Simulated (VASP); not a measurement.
# InP and InSb side by side

InP and InSb in one structure type (F4̄3m), both from a TB-mBJ calculation by VASP. They differ in one element alone, P and Sb, which stand in one column of the periodic table. Each panel has its zero at its own valence-band top.

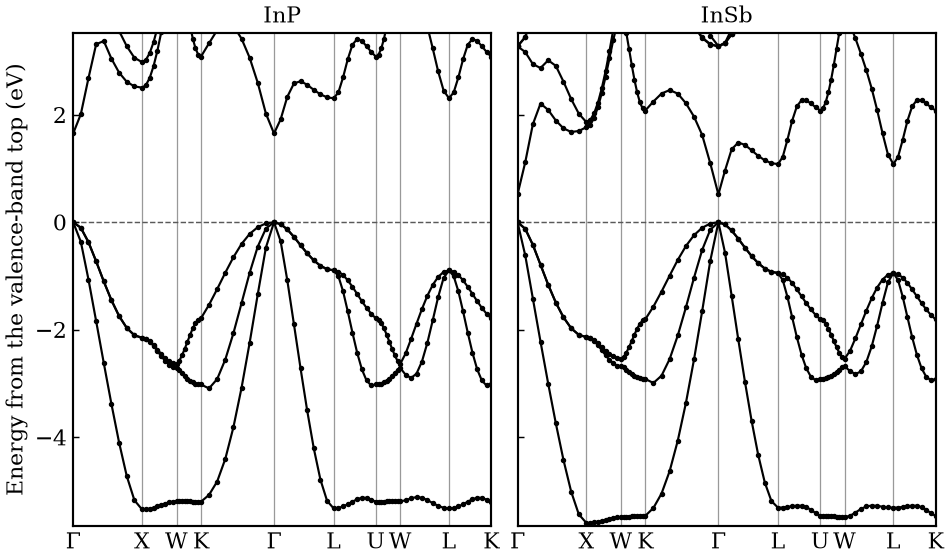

| compound | a (Å) | gap on the path (eV) | kind | valence top | conduction bottom |
| --- | --- | --- | --- | --- | --- |
| InP | 5.87 | 1.65 | direct | Γ | Γ |
| InSb | 6.48 | 0.52 | direct | Γ | Γ |

From InP to InSb the gap falls, from 1.65 to 0.52 eV. Both gaps are direct on this path. Spin–orbit coupling is left out, which matters most for the heaviest of them.

What the underlying runs cost (VASP, SCF and bands, TB-mBJ, 2 atoms, k-mesh 6×6×6, cutoff 350 eV), all on 4 MPI ranks of Intel Xeon 6975P-C (Granite Rapids), shared host:

| formula | wall time |
| --- | --- |
| InP | 24 s |
| InSb | 15 s |
